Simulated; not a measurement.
# Band structure of Tl

A slab with the composition Tl, 11.4 Å thick; a = 3.456 Å and b = 5.525 Å in the plane. The bands below were calculated with the PBE functional and spin–orbit coupling (a plane-wave cutoff of 420 eV and 12 × 8 × 1 k-points). Zero is the Fermi level.

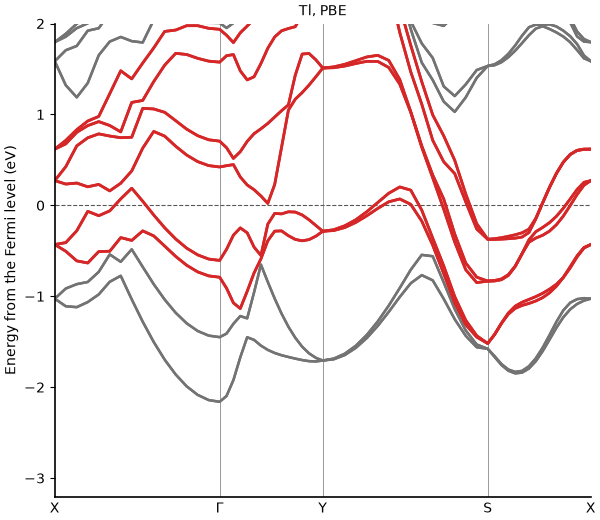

There is no gap: six bands pass through the Fermi level on the path, each holding both spins. The lowest of them runs from −1.52 eV at S to 0.07 eV between Y and S (about 47 % of the way from Y). Another, higher up, runs from −1.52 eV at S to 0.20 eV between Y and S (about 47 % of the way from Y).

The run (SCF and bands, PBE, spin-orbit, Tl, 8 atoms, k-mesh 12×8×1, cutoff 420 eV) took 11 min on 4 threads of Arm Neoverse V2, shared host.
